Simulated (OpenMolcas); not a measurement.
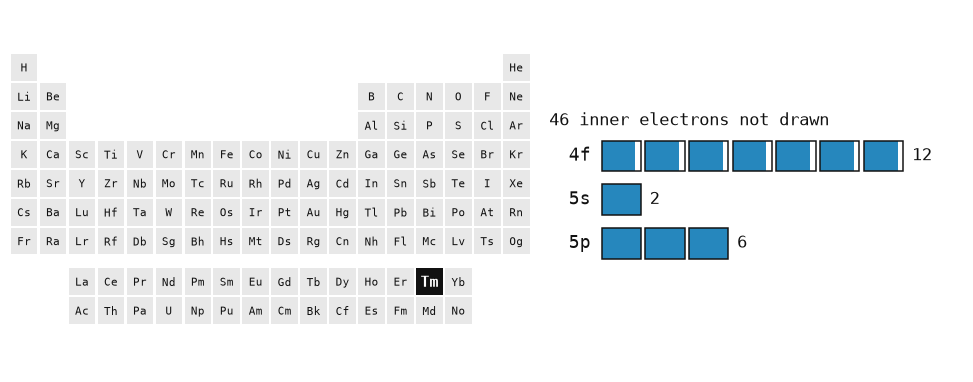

*Left, the place of thulium in the periodic table; right, the outer shells of the leading configuration of the lowest level: a box for each of the 2l + 1 orbitals, shaded by the share of the shell that is filled, with the electron count at the right.*

# Tm³⁺: multiconfigurational calculation (part 1 of 2)

- system: Tm³⁺, among 6 point charges of −2 e at 2.54 Å, octahedron (Oh), whose field is part of the energies.
- method: state-averaged CASSCF, active space 12 electrons in the shell 4f, basis ANO-RCC-VDZP, DKH2 scalar Hamiltonian, spin-orbit coupling by RASSI with atomic mean-field integrals (OpenMolcas)

Log (extracts):
```
--- SEWARD ---
Basis set label: TM.ANO-RCC...7S6P4D2F1G.

      Electronic valence basis set:
      ------------------
      Associated Effective Charge  69.000000 au
      Associated Actual Charge     69.000000 au
      Nuclear Model: Point charge

      Shell  nPrim  nBasis  Cartesian Spherical Contaminant
         s      25       7        X
         p      22       6        X
         d      15       4                 X
         f      11       2                 X
         g       4       1                 X
                  Relativistic Douglas-Kroll-Hess integrals:
                    - DKH order of Hamiltonian: 2
                    - DKH order of Properties : 0
                  Atomic mean-field integrals
--- RASSCF ---
Wave function specifications:
      -----------------------------

      Number of closed shell electrons          54
      Number of electrons in active shells      12
      Max number of holes in RAS1 space          0
      Max nr of electrons in RAS3 space          0
      Number of inactive orbitals               27
      Number of active orbitals                  7
      Number of secondary orbitals              34
      Spin quantum number                      1.0
      State symmetry                             1
Orbital specifications:
      -----------------------

      Symmetry species                           1   2
                                                ag  au
      Frozen orbitals                            0   0
      Inactive orbitals                         15  12
      Active orbitals                            0   7
      RAS1 orbitals                              0   0
      RAS2 orbitals                              0   7
      RAS3 orbitals                              0   0
      Secondary orbitals                        21  13
      Deleted orbitals                           0   0
      Number of basis functions                 36  32
      Number of CSFs                            21
      Number of root(s) required                21
      Iter CI   SX   CI       RASSCF       Energy    max ROT     max BLB   max BLB  Level Ln srch  Step   QN
          iter iter root      energy       change     param      element    value   shift minimum  type update
 Nr of preliminary CI iterations:   1
      Total energies have been shifted. Add               -13000.00 au
        1   1    8    0  -560.67055067    0.00E+00  -6.48E-02   16  29 2  4.31E-01*  0.02   0.00    SX    NO
        2   1    9    0  -560.69661713   -2.61E-02*  7.36E-02   14  27 2 -4.39E-01*  0.00   0.00    SX    NO
        3   1    8    0  -560.66170857    3.49E-02* -7.57E-02   16  29 2  5.06E-01*  0.02   0.00    SX    NO
        4   1    9    0  -560.66524970   -3.54E-03*  7.93E-02   14  27 2 -4.78E-01*  0.00   0.00    SX    NO
        5   1    8    0  -560.63076637    3.45E-02*  2.47E-02   14  27 2  5.52E-01*  0.04   0.48    LS   YES
        6   1    8    0  -560.80495709   -1.74E-01*  2.99E-02   14  27 2  2.17E-01*  0.00   1.66    SX   YES
        7   1    8    0  -560.81687320   -1.19E-02* -2.51E-02   14  27 2 -1.69E-01*  0.00   0.55    SX   YES
        8   1    8    0  -560.82074651   -3.87E-03*  2.28E-02   14  27 2  1.56E-01*  0.00   0.53    SX   YES
        9   1    8    0  -560.82377322   -3.03E-03*  2.12E-02   14  27 2 -1.39E-01*  0.00   0.52    SX   YES
       10   1    8    0  -560.82490159   -1.13E-03*  2.02E-02   14  27 2  1.35E-01*  0.00   0.51    SX   YES
       11   1    8    0  -560.82626125   -1.36E-03*  1.94E-02   14  27 2 -1.26E-01*  0.00   0.51    SX   YES
       12   1    8    0  -560.82664999   -3.89E-04*  1.89E-02   14  27 2  1.25E-01*  0.00   0.51    SX   YES
       13   1    8    0  -560.82742892   -7.79E-04*  1.85E-02   14  27 2 -1.19E-01*  0.00   0.51    SX   YES
       14   1    8    0  -560.82752592   -9.70E-05* -1.83E-02   14  27 2  1.20E-01*  0.00   0.50    SX   YES
       15   1    8    0  -560.82804515   -5.19E-04* -1.80E-02   14  27 2 -1.16E-01*  0.00   0.51    SX   YES
       16   1    8    0  -560.82800389    4.13E-05*  1.29E-02   14  27 2  1.17E-01*  0.00   0.50    SX   YES
       17   1    8    0  -560.83585610   -7.85E-03* -3.90E-03   14  27 2 -5.02E-02*  0.00   0.70    QN   YES
       18   1    6    0  -560.83765924   -1.80E-03* -4.49E-05   11  24 2  1.69E-04*  0.00   1.00    QN   YES
       19   1    5    0  -560.83765928   -4.75E-08*  4.69E-06   12  25 2  2.37E-05   0.00   1.14    QN   YES
       20   1    3    0  -560.83765928   -8.26E-10  -3.83E-07   16  25 2  1.45E-06   0.00   1.02    QN   YES
      Convergence after 20 iterations
       21   1    3    0  -560.83765928   -2.36E-11  -3.83E-07   16  25 2  2.98E-07   0.00   1.02    QN   YES
      Natural orbitals and occupation numbers for root  1
      sym 2:   2.000000   1.954930   1.954930   1.344167   1.700903   1.344167   1.700903
      Natural orbitals and occupation numbers for root  2
      sym 2:   1.701091   1.954926   1.343983   2.000000   1.343983   1.701091   1.954926
      Natural orbitals and occupation numbers for root  3
      sym 2:   1.701813   1.954651   1.343536   1.343536   2.000000   1.954651   1.701813
::    RASSCF root number  1 Total energy: -13560.87454454
::    RASSCF root number  2 Total energy: -13560.87454454
::    RASSCF root number  3 Total energy: -13560.87454454
::    RASSCF root number  4 Total energy: -13560.87432349
::    RASSCF root number  5 Total energy: -13560.87432349
::    RASSCF root number  6 Total energy: -13560.87359868
::    RASSCF root number  7 Total energy: -13560.87359868
::    RASSCF root number  8 Total energy: -13560.87359868
::    RASSCF root number  9 Total energy: -13560.87313700
::    RASSCF root number 10 Total energy: -13560.87313700
::    RASSCF root number 11 Total energy: -13560.87313700
::    RASSCF root number 12 Total energy: -13560.83800694
::    RASSCF root number 13 Total energy: -13560.83773636
::    RASSCF root number 14 Total energy: -13560.83773636
::    RASSCF root number 15 Total energy: -13560.83773636
::    RASSCF root number 16 Total energy: -13560.83742753
::    RASSCF root number 17 Total energy: -13560.83742753
::    RASSCF root number 18 Total energy: -13560.83742753
::    RASSCF root number 19 Total energy: -13560.70495290
::    RASSCF root number 20 Total energy: -13560.70495290
::    RASSCF root number 21 Total energy: -13560.70495290
--- RASSCF ---
Wave function specifications:
      -----------------------------

      Number of closed shell electrons          54
      Number of electrons in active shells      12
      Max number of holes in RAS1 space          0
      Max nr of electrons in RAS3 space          0
      Number of inactive orbitals               27
      Number of active orbitals                  7
      Number of secondary orbitals              34
      Spin quantum number                      0.0
      State symmetry                             1
Orbital specifications:
      -----------------------

      Symmetry species                           1   2
                                                ag  au
      Frozen orbitals                            0   0
      Inactive orbitals                         15  12
      Active orbitals                            0   7
      RAS1 orbitals                              0   0
      RAS2 orbitals                              0   7
      RAS3 orbitals                              0   0
      Secondary orbitals                        21  13
      Deleted orbitals                           0   0
      Number of basis functions                 36  32
      Number of CSFs                            28
      Number of root(s) required                28
      Iter CI   SX   CI       RASSCF       Energy    max ROT     max BLB   max BLB  Level Ln srch  Step   QN
          iter iter root      energy       change     param      element    value   shift minimum  type update
 Nr of preliminary CI iterations:   1
        1   1    0    0-13560.75266576    0.00E+00   0.00E+00   16  29 2 -8.02E-03*  0.00   0.00    SX    NO
      Natural orbitals and occupation numbers for root  1
      sym 2:   1.857854   1.995597   1.171493   1.304526   1.995506   1.686286   1.988738
      Natural orbitals and occupation numbers for root  2
      sym 2:   1.809465   1.991209   1.204836   1.248193   1.999491   1.993469   1.753337
      Natural orbitals and occupation numbers for root  3
      sym 2:   1.999915   1.974205   1.965692   1.206482   1.854791   1.182380   1.816535
::    RASSCF root number  1 Total energy: -13560.83388616
::    RASSCF root number  2 Total energy: -13560.83388616
::    RASSCF root number  3 Total energy: -13560.83388616
::    RASSCF root number  4 Total energy: -13560.83247620
::    RASSCF root number  5 Total energy: -13560.83247620
::    RASSCF root number  6 Total energy: -13560.83214537
::    RASSCF root number  7 Total energy: -13560.83214537
::    RASSCF root number  8 Total energy: -13560.83214537
::    RASSCF root number  9 Total energy: -13560.83168479
::    RASSCF root number 10 Total energy: -13560.74705904
::    RASSCF root number 11 Total energy: -13560.74705904
::    RASSCF root number 12 Total energy: -13560.74586809
::    RASSCF root number 13 Total energy: -13560.74586809
::    RASSCF root number 14 Total energy: -13560.74586809
::    RASSCF root number 15 Total energy: -13560.72006176
::    RASSCF root number 16 Total energy: -13560.72006176
::    RASSCF root number 17 Total energy: -13560.71997719
::    RASSCF root number 18 Total energy: -13560.71997719
::    RASSCF root number 19 Total energy: -13560.71997719
::    RASSCF root number 20 Total energy: -13560.71970714
::    RASSCF root number 21 Total energy: -13560.71885058
::    RASSCF root number 22 Total energy: -13560.71885058
::    RASSCF root number 23 Total energy: -13560.71885058
::    RASSCF root number 24 Total energy: -13560.71860239
::    RASSCF root number 25 Total energy: -13560.71860239
::    RASSCF root number 26 Total energy: -13560.71860239
::    RASSCF root number 27 Total energy: -13560.71838567
::    RASSCF root number 28 Total energy: -13560.49768045
```

(Continued in part 2.) Outcome of the run: converged.

Time and hardware: the OpenMolcas run behind this took 11 s of wall time on one thread of Arm Neoverse V1. Launch command: `OMP_NUM_THREADS=1 MOLCAS_MEM=2252 MOLCAS_PROJECT=a pymolcas a.inp > a.log`. The host was shared with other jobs.
